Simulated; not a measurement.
# Y2Cl3: a trial structure relaxed, part 2 of 3

Aim: relax Y2Cl3 from this start, structure listed in a database for this formula (C2/m, No. 12), and see where it ends.

DFT PBE, scalar-relativistic, plane waves, PAW. The steps go on from the part before.

### 3 Full relaxation

input.yaml: that of step 2 with these lines changed.

```diff
@@ -19,3 +19,3 @@
 kpoints:
-  mp_grid: { grid: [6, 6, 2] }
+  mp_grid: { grid: [8, 8, 4] }
 hamiltonian:
@@ -23,4 +23,3 @@
 scf:
-  occupations: { method: gaussian, width: 0.1 }
-  lower_state_search: "off"
+  occupations: { method: gaussian, width: 0.02 }
 output:
@@ -29 +28,6 @@
   eigenvalues: true
+relax:
+  adjacent_minimum: "off"
+  f_tol: 0.01
+  max_steps: 80
+  cell: { stress_tol: 0.05 }
```

Started as:

```sh
> dft run input.yaml --threads 4 --pin off --max-ram 10240MiB --backend cpu --events-out ev --progress --plain --runs-dir out
```

What it wrote:

```text
Warning: RAYON_NUM_THREADS=4 ignored (pool sized by the plan → 4); use --threads N
basis.fft_grid_basis auto: the FFT boxes are laid along the combinations [[1, -1, 0], [0, 1, 0], [1, 0, 1]] of the cell's own vectors, 3.853, 7.872 and 9.567 Å long. The dense box has 27×54×64 points. Along the cell's own vectors, as sized, it would have 54×54×72, 2.25 times as many. Of the 4 symmetry operations that the crystal satisfies within crystal.symmetry.tolerance (time reversal apart; of a slab, those that keep its plane) the dense box along the cell's own vectors carries 4, and the one as laid loses 2 of those. basis.fft_grid_basis: typed keeps the cell's own vectors: state it where this run's energies or levels are differenced outside the engine with another run's, or held beside a run that keeps those vectors.
Engine: dft, aarch64-unknown-linux-gnu
Pseudopotentials: kind: paw
Pseudopotential: Y, paw, valence charge 11, recommended cutoff 420 eV (normal), Y.paw
Pseudopotential: Cl, paw, valence charge 7, recommended cutoff 420 eV (normal), Cl.paw
Functional definition: PBE
  parameter kappa = 0.804
  parameter beta = 0.06672455060314922
  exchange = pbe_x(kappa = kappa, mu = beta*pi^2/3)
  correlation = pbe_c(beta = beta)
Crystal: 10 atoms, lattice volume = 263.190 Å³
Basis set: ecut = 420 eV, 5149 PW (Γ), FFT grids on a1−a2, a2, a1+a3, exchange–correlation on 54×108×128 points (8 copies of the dense FFT grid, shifted against one another)
Bands: 53, of which v1, the nominal top of the filled ones, is band 43 counted from 1 (42 counted from 0)
Symmetry: 4 space group operations
Space group: C2/m (ITA 12), of the structure as read, at distance tolerance 6.4e-5 Å
k-points: 78 of 256
Non-local potential: Y, projectors of the file, l = 0: 3, l = 1: 2, l = 2: 2, l = 3: 1
Non-local potential: Cl, projectors of the file, l = 0: 2, l = 1: 2, l = 2: 2
PAW form: soft (Blöchl's): semilocal exchange-correlation on the pseudo side does not see the compensation charge
PAW one-centre angular grid: Y, 590 points (default); XC on 64 Gauss nodes
PAW one-centre angular grid: Cl, 110 points (default); XC on 64 Gauss nodes
Initial density: superposition of atomic densities (neutral atoms: chi_scale 0, normalization atom), corrected by the library's trained network
Initial wavefunctions: pseudopotential atomic-orbital guess
Functional: x = pbe(κ = 0.804, μ = 0.2195149727645171), c = pbe(β = 0.06672455060314922)
SCF iter   1: F=—  HF=-21890.405854 eV  |F-HF|=—  |Δ(HF+E_count)|=         —  Δρ=4.17e-3  dr2=1.84e-1  ethr=1.77e-3  ⟨swp⟩=6.8  Hψ=16428  notcnv=0  defer=4
preconditioner: auto → Resta (q_TF=auto, 2.264 Å⁻¹)  ε∞=6.0  [insulator: Δε(μ)=0.859 eV  Ē_g=6.659 eV  σ=0.020 eV  W_gap=1.00  n_scr=54 (ndim 8)  ℏωp=14.8 eV  f_vac=0.051  D(μ)=0.00/eV (n_scr^D=0)  ε∞_Penn≈6.0]
SCF iter   2: F=—  HF=-21890.380754 eV  |F-HF|=—  |Δ(HF+E_count)|=   2.51e-2  Δρ=2.40e-3  dr2=4.31e-2  ethr=2.13e-4  ⟨swp⟩=2.4  Hψ=5538  notcnv=0  defer=291
SCF iter   3: F=—  HF=-21890.373303 eV  |F-HF|=—  |Δ(HF+E_count)|=   7.45e-3  Δρ=7.45e-4  dr2=5.08e-3  ethr=5.01e-5  ⟨swp⟩=3.9  Hψ=7709  notcnv=0  defer=291
SCF iter   4: F=—  HF=-21890.372689 eV  |F-HF|=—  |Δ(HF+E_count)|=   6.14e-4  Δρ=2.41e-4  dr2=2.37e-4  ethr=5.91e-6  ⟨swp⟩=2.9  Hψ=6708  notcnv=0  defer=291
SCF iter   5: F=—  HF=-21890.372730 eV  |F-HF|=—  |Δ(HF+E_count)|=   4.09e-5  Δρ=6.98e-5  dr2=2.01e-5  ethr=2.76e-7  ⟨swp⟩=2.0  Hψ=5292  notcnv=0  defer=291
SCF iter   6: F=—  HF=-21890.372303 eV  |F-HF|=—  |Δ(HF+E_count)|=   4.27e-4  Δρ=1.90e-5  dr2=1.65e-6  ethr=2.34e-8  ⟨swp⟩=2.0  Hψ=5930  notcnv=0  defer=291
SCF iter   7: F=—  HF=-21890.372304 eV  |F-HF|=—  |Δ(HF+E_count)|=   1.65e-6  Δρ=5.80e-6  dr2=2.17e-7  ethr=1.92e-9  ⟨swp⟩=2.0  Hψ=5563  notcnv=0  defer=291
SCF iter   8: F=-21890.372305 eV  HF=-21890.372305 eV  |F-HF|=9.88e-9  |Δ(HF+E_count)|=   2.30e-7  Δρ=1.62e-6  dr2=1.37e-8  ethr=1.16e-10  ⟨swp⟩=13.4  Hψ=17810  notcnv=0
SCF 1 converged in 8 iterations: F = -21890.372305 eV  dr2 = 1.37e-8
relax step   1: F+E_penalty+E_count = -21890.37230456 eV  Δ(F+E_penalty+E_count) = +0.000e0 eV  max|allowed force component| = 7.999e-2 eV/Å  Δτ_max = 0.0000 Å  P = +0.636 GPa  Ω = 263.190 Å³  (8 SCF iters, dr2 threshold 1.00e-7 eV, accepted)
Crystal: 10 atoms, lattice volume = 274.546 Å³
Basis set: ecut = 420 eV, 5397 PW (Γ), FFT grids on a1−a2, a2, a1+a3, exchange–correlation on 54×108×128 points (8 copies of the dense FFT grid, shifted against one another)
Initial density: handed on by an earlier stage of this run
Initial wavefunctions: those handed on with the density
iter 1 solved again at ethr=4.14e-4 eV; its pass at ethr=3.10e-3 eV (dr2=3.56e-1 eV) is discarded
SCF iter   1: F=—  HF=-21890.459042 eV  |F-HF|=—  |Δ(HF+E_count)|=         —  Δρ=4.78e-3  dr2=3.58e-1  ethr=4.14e-4  ⟨swp⟩=2.1  Hψ=20266  notcnv=0
preconditioner: auto → Resta (q_TF=auto, 2.248 Å⁻¹)  ε∞=5.5  [insulator: Δε(μ)=0.585 eV  Ē_g=6.860 eV  σ=0.020 eV  W_gap=1.00  n_scr=54 (ndim 8)  ℏωp=14.5 eV  f_vac=0.078  D(μ)=0.00/eV (n_scr^D=0)  ε∞_Penn≈5.5]
SCF iter   2: F=—  HF=-21890.389270 eV  |F-HF|=—  |Δ(HF+E_count)|=   6.98e-2  Δρ=1.98e-3  dr2=7.06e-2  ethr=4.14e-4  ⟨swp⟩=3.2  Hψ=6051  notcnv=0  defer=1
SCF iter   3: F=—  HF=-21890.372270 eV  |F-HF|=—  |Δ(HF+E_count)|=   1.70e-2  Δρ=8.06e-4  dr2=6.38e-3  ethr=8.21e-5  ⟨swp⟩=3.0  Hψ=7106  notcnv=0  defer=297
SCF iter   4: F=—  HF=-21890.371089 eV  |F-HF|=—  |Δ(HF+E_count)|=   1.18e-3  Δρ=3.52e-4  dr2=1.18e-3  ethr=7.42e-6  ⟨swp⟩=2.2  Hψ=5561  notcnv=0  defer=297
SCF iter   5: F=—  HF=-21890.371059 eV  |F-HF|=—  |Δ(HF+E_count)|=   3.02e-5  Δρ=1.24e-4  dr2=8.01e-5  ethr=1.37e-6  ⟨swp⟩=2.0  Hψ=5238  notcnv=0  defer=297
SCF iter   6: F=—  HF=-21890.370681 eV  |F-HF|=—  |Δ(HF+E_count)|=   3.77e-4  Δρ=3.33e-5  dr2=5.50e-6  ethr=9.31e-8  ⟨swp⟩=2.0  Hψ=5567  notcnv=0  defer=297
SCF iter   7: F=-21890.370687 eV  HF=-21890.370687 eV  |F-HF|=3.90e-7  |Δ(HF+E_count)|=   5.49e-6  Δρ=9.07e-6  dr2=4.78e-7  ethr=1.16e-9  ⟨swp⟩=13.5  Hψ=19354  notcnv=0
SCF 2 converged in 7 iterations: F = -21890.370687 eV  dr2 = 4.78e-7
relax step   2: F+E_penalty+E_count = -21890.37068720 eV  Δ(F+E_penalty+E_count) = +1.617e-3 eV  max|allowed force component| = 2.926e-1 eV/Å  Δτ_max = 0.0745 Å  P = -0.491 GPa  Ω = 274.546 Å³  energy of the carried Pulay correction = -1.775e-4 eV  (7 SCF iters, dr2 threshold 1.00e-6 eV, rejected (line search))
Crystal: 10 atoms, lattice volume = 268.082 Å³
Basis set: ecut = 420 eV, 5253 PW (Γ), FFT grids on a1−a2, a2, a1+a3, exchange–correlation on 54×108×128 points (8 copies of the dense FFT grid, shifted against one another)
iter 1 solved again at ethr=1.88e-4 eV; its pass at ethr=3.10e-3 eV (dr2=1.61e-1 eV) is discarded
SCF iter   1: F=—  HF=-21890.430282 eV  |F-HF|=—  |Δ(HF+E_count)|=         —  Δρ=3.29e-3  dr2=1.64e-1  ethr=1.88e-4  ⟨swp⟩=2.8  Hψ=19795  notcnv=0  defer=1
preconditioner: auto → Resta (q_TF=auto, 2.257 Å⁻¹)  ε∞=5.9  [insulator: Δε(μ)=0.854 eV  Ē_g=6.615 eV  σ=0.020 eV  W_gap=1.00  n_scr=54 (ndim 8)  ℏωp=14.7 eV  f_vac=0.061  D(μ)=0.00/eV (n_scr^D=0)  ε∞_Penn≈5.9]
SCF iter   2: F=—  HF=-21890.399231 eV  |F-HF|=—  |Δ(HF+E_count)|=   3.11e-2  Δρ=1.33e-3  dr2=3.25e-2  ethr=1.88e-4  ⟨swp⟩=2.6  Hψ=5285  notcnv=0
SCF iter   3: F=—  HF=-21890.391832 eV  |F-HF|=—  |Δ(HF+E_count)|=   7.40e-3  Δρ=5.11e-4  dr2=2.19e-3  ethr=3.78e-5  ⟨swp⟩=3.2  Hψ=7253  notcnv=0  defer=6
SCF iter   4: F=—  HF=-21890.391362 eV  |F-HF|=—  |Δ(HF+E_count)|=   4.70e-4  Δρ=1.96e-4  dr2=3.51e-4  ethr=2.55e-6  ⟨swp⟩=3.0  Hψ=6798  notcnv=0  defer=7
SCF iter   5: F=—  HF=-21890.391347 eV  |F-HF|=—  |Δ(HF+E_count)|=   1.46e-5  Δρ=7.21e-5  dr2=2.87e-5  ethr=4.08e-7  ⟨swp⟩=2.0  Hψ=5147  notcnv=0  defer=7
SCF iter   6: F=—  HF=-21890.391377 eV  |F-HF|=—  |Δ(HF+E_count)|=   2.96e-5  Δρ=2.26e-5  dr2=2.84e-6  ethr=3.34e-8  ⟨swp⟩=2.0  Hψ=5503  notcnv=0  defer=7
SCF iter   7: F=—  HF=-21890.390926 eV  |F-HF|=—  |Δ(HF+E_count)|=   4.51e-4  Δρ=6.43e-6  dr2=2.61e-7  ethr=3.30e-9  ⟨swp⟩=2.0  Hψ=5503  notcnv=0  defer=7
SCF iter   8: F=—  HF=-21890.390927 eV  |F-HF|=—  |Δ(HF+E_count)|=   2.61e-7  Δρ=1.69e-6  dr2=2.02e-8  ethr=3.03e-10  ⟨swp⟩=2.0  Hψ=5806  notcnv=0  defer=7
SCF iter   9: F=—  HF=-21890.390927 eV  |F-HF|=—  |Δ(HF+E_count)|=   5.64e-9  Δρ=4.27e-7  dr2=8.71e-10  ethr=2.35e-11  ⟨swp⟩=2.0  Hψ=5510  notcnv=0  defer=7
SCF iter  10: F=—  HF=-21890.390927 eV  |F-HF|=—  |Δ(HF+E_count)|=  7.97e-10  Δρ=1.64e-7  dr2=1.48e-10  ethr=1.00e-12  ⟨swp⟩=11.4  Hψ=18700  notcnv=0
SCF iter  11: F=-21890.390927 eV  HF=-21890.390927 eV  |F-HF|=1.46e-11  |Δ(HF+E_count)|=  6.18e-11  Δρ=6.46e-8  dr2=2.18e-11  ethr=1.00e-12  ⟨swp⟩=4.0  Hψ=12794  notcnv=0
the search or the solves at the SCF's close seem to have found levels that the self-consistency loop had missed (the run counts 2). By its estimate they hold under 1e-12 electrons; where the run keeps them, the occupations were computed again with them
SCF 3 converged in 11 iterations: F = -21890.390927 eV  dr2 = 2.18e-11
relax step   3: F+E_penalty+E_count = -21890.39092664 eV  Δ(F+E_penalty+E_count) = -1.862e-2 eV  max|allowed force component| = 2.450e-2 eV/Å  Δτ_max = 0.0360 Å  P = +0.203 GPa  Ω = 268.082 Å³  energy of the carried Pulay correction = -7.740e-5 eV  (11 SCF iters, accepted)
[... 12 lines left out ...]
relax step   4: F+E_penalty+E_count = -21890.39847176 eV  Δ(F+E_penalty+E_count) = -7.545e-3 eV  max|allowed force component| = 7.423e-2 eV/Å  Δτ_max = 0.0253 Å  P = -0.014 GPa  Ω = 271.522 Å³  energy of the carried Pulay correction = -1.310e-4 eV  (7 SCF iters, dr2 threshold 8.29e-7 eV, accepted)
[... 12 lines left out ...]
relax step   5: F+E_penalty+E_count = -21890.40420939 eV  Δ(F+E_penalty+E_count) = -5.738e-3 eV  max|allowed force component| = 5.016e-2 eV/Å  Δτ_max = 0.0363 Å  P = +0.015 GPa  Ω = 273.786 Å³  energy of the carried Pulay correction = -1.659e-4 eV  (7 SCF iters, dr2 threshold 3.44e-7 eV, accepted)
[... 13 lines left out ...]
relax step   6: F+E_penalty+E_count = -21890.40603662 eV  Δ(F+E_penalty+E_count) = -1.827e-3 eV  max|allowed force component| = 1.341e-2 eV/Å  Δτ_max = 0.0260 Å  P = +0.026 GPa  Ω = 276.238 Å³  energy of the carried Pulay correction = -2.033e-4 eV  (7 SCF iters, dr2 threshold 1.57e-7 eV, accepted)
[... 12 lines left out ...]
relax step   7: F+E_penalty+E_count = -21890.40627299 eV  Δ(F+E_penalty+E_count) = -2.364e-4 eV  max|allowed force component| = 7.636e-3 eV/Å  Δτ_max = 0.0068 Å  P = -0.008 GPa  Ω = 276.929 Å³  energy of the carried Pulay correction = -2.138e-4 eV  (7 SCF iters, dr2 threshold 2.47e-8 eV, accepted)
Basis set: ecut = 420 eV, 5433 PW (Γ), FFT grids on a1−a2, a2, a1+a3, exchange–correlation on 54×120×144 points (8 copies of the dense FFT grid, shifted against one another)
Initial wavefunctions: pseudopotential atomic-orbital guess (no wavefunctions were taken with the density)
iter 1 solved again at ethr=4.55e-7 eV; its pass at ethr=3.10e-3 eV (dr2=3.92e-4 eV) is discarded
SCF iter   1: F=—  HF=-21890.406553 eV  |F-HF|=—  |Δ(HF+E_count)|=         —  Δρ=3.50e-5  dr2=3.09e-7  ethr=4.55e-7  ⟨swp⟩=4.1  Hψ=27390  notcnv=0
eigensolver tolerance schedule: the retry pair's looser diagonalisation over-reported the residual by 1265.19 of it (diagonalisation noise at 0.23 of the residual, at the tolerance the schedule requests for it); recorded, not acted on — ethr = c·dr2/N_el stays at c = 1.0e-1
preconditioner: auto → Resta (q_TF=auto, 2.245 Å⁻¹)  ε∞=5.7  [insulator: Δε(μ)=0.793 eV  Ē_g=6.664 eV  σ=0.020 eV  W_gap=1.00  n_scr=54 (ndim 8)  ℏωp=14.5 eV  f_vac=0.084  D(μ)=0.00/eV (n_scr^D=0)  ε∞_Penn≈5.7]
SCF iter   2: F=—  HF=-21890.406572 eV  |F-HF|=—  |Δ(HF+E_count)|=   1.84e-5  Δρ=1.85e-5  dr2=9.04e-8  ethr=3.60e-10  ⟨swp⟩=3.0  Hψ=8204  notcnv=0
SCF iter   3: F=—  HF=-21890.406581 eV  |F-HF|=—  |Δ(HF+E_count)|=   9.41e-6  Δρ=1.53e-6  dr2=8.90e-9  ethr=1.05e-10  ⟨swp⟩=2.0  Hψ=6240  notcnv=0
SCF iter   4: F=—  HF=-21890.406581 eV  |F-HF|=—  |Δ(HF+E_count)|=   7.75e-9  Δρ=5.06e-7  dr2=8.22e-10  ethr=1.03e-11  ⟨swp⟩=2.0  Hψ=5716  notcnv=0
SCF iter   5: F=-21890.406581 eV  HF=-21890.406581 eV  |F-HF|=2.18e-11  |Δ(HF+E_count)|=   1.18e-9  Δρ=1.25e-7  dr2=9.17e-11  ethr=1.00e-12  ⟨swp⟩=4.8  Hψ=16236  notcnv=0
SCF 8 converged in 5 iterations: F = -21890.406581 eV  dr2 = 9.17e-11
relax step   8: F+E_penalty+E_count = -21890.40658095 eV  Δ(F+E_penalty+E_count) = -3.080e-4 eV  max|allowed force component| = 7.652e-3 eV/Å  Δτ_max = 0.0000 Å  P = -0.006 GPa  Ω = 276.929 Å³  stress off target by 1.52e-2 GPa  SCF on the basis re-selected at this cell (its energy is not comparable with the rows above)  (5 SCF iters)
basis re-selected at this cell: Δ(F+E_penalty+E_count) = -3.080e-4 eV, ΔP = +0.001 GPa vs the last step (what re-selecting the basis moved, of the pressure what is left beyond the Pulay correction that the steps carried, after the strain that the cell walked since its last selection, with what the two solves' SCF thresholds leave and, on support functions, any second-order correction that the steps lacked; it is no measure of the basis error at this ecutwfc). The dense FFT grid was sized anew with the basis: this SCF ran on 27×60×72 points, the steps before it on 27×54×64, so part of this shift can come from that change (see relax.cell in the input reference). This SCF's stress stands 1.52e-2 GPa from its target on what of the cell is left free (relax.cell.stress_tol is 5.00e-2 GPa) and its largest allowed force component is 7.65e-3 eV/Å (relax.f_tol is 1.00e-2 eV/Å): within both
SCF converged after 5 iterations
Free energy (F): -21890.406581 eV
Harris-Foulkes:  -21890.406581 eV  (|F-HF|=2.18e-11)
Internal energy: -21890.406581 eV  (E = F + TS)
E sigma→0 (E₀):  -21890.406581 eV
Fermi energy:    7.591520 eV
--- Per-component energies (eV) ---
  E_band       = -679.469298
  E_kinetic    = 2188.002694
  E_local      = -4738.891268  (includes V_loc(G=0)·N_el)
  E_nonlocal   = 369.334335
  E_hartree    = 1613.704102
  E_xc         = -1338.630535
  E_vxc        = -1531.767825  (∫ρ·V_xc dr)
  E_paw        = -15256.874550  (= ΣΔE_a)
  E_vpaw       = -193.555960  (= ΣTr[D̂ρ^β])
  E_aug_tail   = 0.000555  (compensation charges beyond the density's cutoff)
  E_ewald      = -4727.051913
  E_smearing   = -0.000000  (= −TS)
  E_closure    = -0.000000  (closes the sum)
  Σ components = -21890.406581   (vs F -21890.406581, Δ=0.00e0)
--- Forces (eV/Å), atoms counted from 1 ---
  atom   1  Y      0.00765207     0.00000000    -0.00298471
  atom   2  Y     -0.00765207     0.00000000     0.00298471
  atom   3  Y      0.00119796     0.00000000    -0.00058884
  atom   4  Y     -0.00119796     0.00000000     0.00058884
  atom   5  Cl    -0.00536618     0.00000000    -0.00048140
  atom   6  Cl     0.00536618     0.00000000     0.00048140
  atom   7  Cl    -0.00108769     0.00000000    -0.00065741
  atom   8  Cl     0.00108769     0.00000000     0.00065741
  atom   9  Cl     0.00047685     0.00000000    -0.00114060
  atom  10  Cl    -0.00047685     0.00000000     0.00114060
  max |Σ_I F_I| component: 4.34e-19 eV/Å
--- Stress (GPa, compression-positive) ---
       -0.008292       0.000000      -0.009660
        0.000000      -0.008965       0.000000
       -0.009660       0.000000      -0.001794
  P = ⅓ Tr σ = -0.0064 GPa (-0.064 kbar)
--- Band table (eV; the first three rows and the last of 78) ---
  k-point 0: bands = ["-36.1870", "-36.1845", "-35.9103", "-35.8844", "-16.4179", "-16.4020", "-16.2126", "-16.1973", "-16.0210", "-16.0120", "-15.9871", "-15.9422", "-15.9335", "-15.8849", "-15.8715", "-15.7101", "-10.1225", "-9.7919", "-9.5926", "-9.5530", "-9.3645", "-9.1956", "0.7040", "0.9102", "0.9266", "1.1231", "1.4080", "1.9021", "1.9484", "1.9931", "2.0069", "2.1411", "2.1426", "2.2639", "2.4836", "2.5390", "2.7033", "2.7483", "3.0268", "3.2937", "5.8656", "6.7429", "7.1613", "8.1549", "8.3444", "8.6140", "8.8416", "9.2559", "9.2641", "9.3185", "9.6216", "9.6666", "10.0366"]
  k-point 1: bands = ["-36.1867", "-36.1848", "-35.9103", "-35.8844", "-16.4277", "-16.3917", "-16.2380", "-16.1660", "-16.0243", "-16.0084", "-15.9842", "-15.9437", "-15.9413", "-15.8852", "-15.8715", "-15.7101", "-10.1031", "-9.8039", "-9.6550", "-9.5130", "-9.3507", "-9.1936", "0.5661", "0.8358", "0.9719", "1.3757", "1.4943", "1.8003", "1.9436", "1.9897", "2.0127", "2.0895", "2.2602", "2.2737", "2.4251", "2.5826", "2.5839", "2.7159", "3.0306", "3.2746", "5.9511", "6.7173", "7.1480", "8.1787", "8.2839", "8.6182", "8.8553", "9.2123", "9.3499", "9.4065", "9.5312", "9.5762", "9.9879"]
  k-point 2: bands = ["-36.1862", "-36.1853", "-35.9103", "-35.8844", "-16.4337", "-16.3854", "-16.2498", "-16.1479", "-16.0265", "-16.0058", "-15.9788", "-15.9539", "-15.9434", "-15.8856", "-15.8715", "-15.7101", "-10.0801", "-9.8231", "-9.6881", "-9.4989", "-9.3369", "-9.1918", "0.4808", "0.7660", "1.0671", "1.4244", "1.7454", "1.7688", "1.8939", "1.9411", "2.0314", "2.0687", "2.2580", "2.2987", "2.3837", "2.5421", "2.6062", "2.6163", "3.0342", "3.2631", "6.0354", "6.6910", "7.1406", "8.1566", "8.2753", "8.6132", "8.8722", "9.2150", "9.3947", "9.4324", "9.4507", "9.6873", "9.7517"]
  k-point 77: bands = ["-36.1870", "-36.1845", "-35.9102", "-35.8845", "-16.4176", "-16.4023", "-16.2128", "-16.1979", "-16.0211", "-16.0120", "-15.9762", "-15.9424", "-15.9347", "-15.8854", "-15.8709", "-15.7201", "-10.0205", "-9.9076", "-9.5687", "-9.5535", "-9.3838", "-9.1893", "0.7132", "0.7915", "1.0230", "1.3508", "1.4981", "1.6795", "1.9147", "1.9587", "1.9795", "2.0527", "2.3012", "2.3168", "2.3617", "2.5290", "2.5870", "2.9167", "3.0131", "3.1929", "6.1504", "6.7325", "7.1748", "8.1764", "8.2929", "8.4583", "8.8405", "8.9842", "9.3236", "9.5447", "9.5604", "9.7658", "9.9703"]
--- Relaxed structure (7 steps of the walk, 6 accepted, 1 SCFs on fresh bases) ---
  F+E_penalty+E_count = -21890.40658095 eV   max|allowed force component| = 7.652e-3 eV/Å   (the final SCF, on the basis selected at the relaxed cell)
  cell:  # Å, volume = 276.9285 Å³
    - [7.997742822646522, -1.9256454107289482, -0.083443832081313]
    - [7.997742822646522, 1.9256454107289482, -0.083443832081313]
    - [-5.18418004589603, -2.39911753268592e-17, 9.044798193634973]
  atoms:
    - { symbol: Y, position: [0.8619889044658151, 0.8619889044658151, 0.7097805574405489] }
    - { symbol: Y, position: [0.138011095534185, 0.138011095534185, 0.29021944255945115] }
    - { symbol: Y, position: [0.5838429663012441, 0.5838429663012441, 0.9526371950272432] }
    - { symbol: Y, position: [0.4161570336987561, 0.4161570336987561, 0.0473628049727569] }
    - { symbol: Cl, position: [0.04134324730142233, 0.04134324730142233, 0.7401381270193733] }
    - { symbol: Cl, position: [0.9586567526985779, 0.9586567526985779, 0.25986187298062685] }
    - { symbol: Cl, position: [0.2222906034689719, 0.2222906034689719, 0.11802389323016939] }
    - { symbol: Cl, position: [0.7777093965310282, 0.7777093965310282, 0.8819761067698306] }
    - { symbol: Cl, position: [0.662710103714989, 0.662710103714989, 0.5058503669619344] }
    - { symbol: Cl, position: [0.33728989628501116, 0.33728989628501116, 0.49414963303806575] }
```

Run time: 2.3 min. Hardware: 4 threads of Arm Neoverse V2, shared host; peak memory 1.2 GiB.

The steps of the relaxation:

```csv
step,energy from step 1 (eV/cell),largest force component (eV/Å),pressure (GPa),volume (Å³)
1,0.0000,0.0800,0.64,263.19
2,0.0016,0.2926,-0.49,274.55
3,-0.0186,0.0245,0.20,268.08
4,-0.0262,0.0742,-0.01,271.52
5,-0.0319,0.0502,0.02,273.79
6,-0.0337,0.0134,0.03,276.24
7,-0.0340,0.0076,-0.01,276.93
8,-0.0343,0.0077,-0.01,276.93
```

Step 1 is the start. Step 8 repeats the geometry before it on a plane-wave basis chosen anew for that cell, so its energy need not be comparable with the rows above. Step 2 was tried and not accepted.

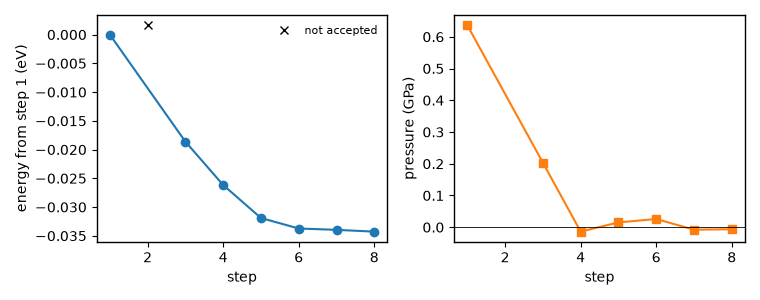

Energy and pressure along the relaxation.

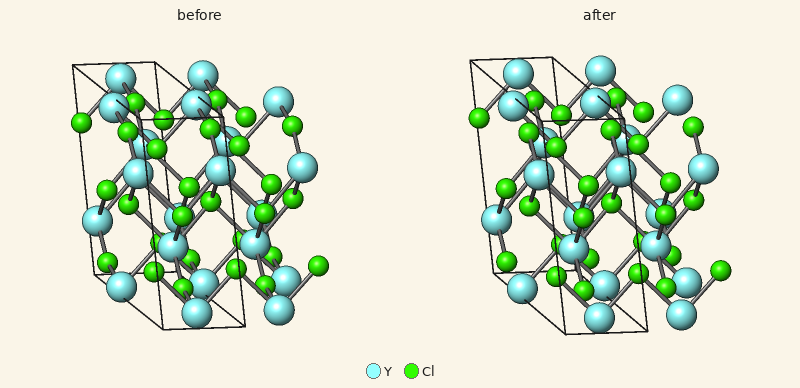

The structure before (left) and after (right) the relaxation, drawn at the same scale.

Lengths and angles in the start's conventional setting:

|  | before | after | change |
| --- | --- | --- | --- |
| a (Å) | 15.266 | 15.996 | +4.8 % |
| b (Å) | 3.853 | 3.851 | 0.0 % |
| c (Å) | 10.181 | 10.425 | +2.4 % |
| β (°) | 118.48 | 120.42 | +1.6 % |
| volume (Å³/atom) | 26.32 | 27.69 | +5.2 % |
| shortest distance (Å) | 2.699 | 2.722 | +0.9 % |
| space group (0.01 Å) | C2/m | C2/m | same |

Forces and stress were held to the start's 4 operations: a distortion of lower symmetry was not tested.

(Part 2 of 3 ends here.)
